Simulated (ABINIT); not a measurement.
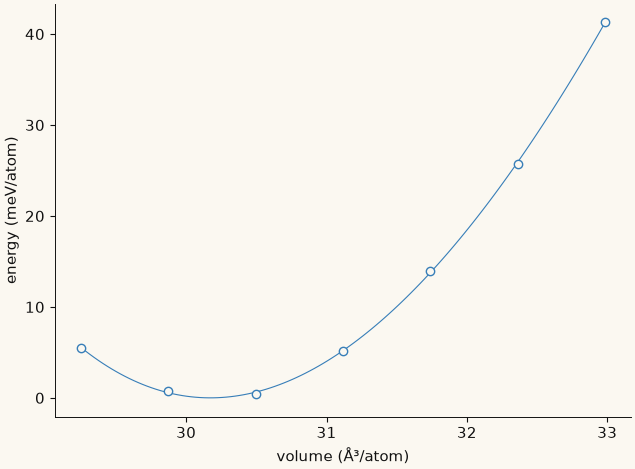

Calculation (ABINIT 10.8.3): plane-wave DFT, no spin polarisation; energies at scaled volumes of the given cell, shape and fractions fixed, counted from the fit's minimum, third-order Birch-Murnaghan fit. Level: PBE with D3(BJ).

- k mesh: 9×9×9
- occupations: Fermi–Dirac
- smearing width: 0.05 eV
- potentials: JTH PAW PBE v2.0
- wave cutoff: 408.2 eV
- program settings: ecut fine grid 816.342 eV

Cell as given: a = 3.432 Å, b = 3.432 Å, c = 3.432 Å, α = 109.47°, β = 109.47°, γ = 109.47°; 1 atom.

Figure. Energy against volume for Bi, space group Im-3m (No. 229).

A third-order Birch–Murnaghan fit gives V0 = 30.17 Å³/atom, B0 = 59.5 GPa and B′ = 4.6. The energy is 5.50 meV/atom at volume 29.25 Å³/atom and 41.28 meV/atom at 32.98 Å³/atom; the lowest computed point is at volume 30.49 Å³/atom (0.46 meV/atom).

Keep in mind: pressures at fixed basis lie under the slope of the energies; spin-orbit coupling left out, heavy elements; the cutoff is too low for a sound stress, which is left out.

Timing: the PBE+D3(BJ) equation of state behind this took 37 s on one thread of Arm Neoverse V2. Launch command: `abinit run.abi > log 2>&1`. The host was shared with other jobs, which can slow a run.
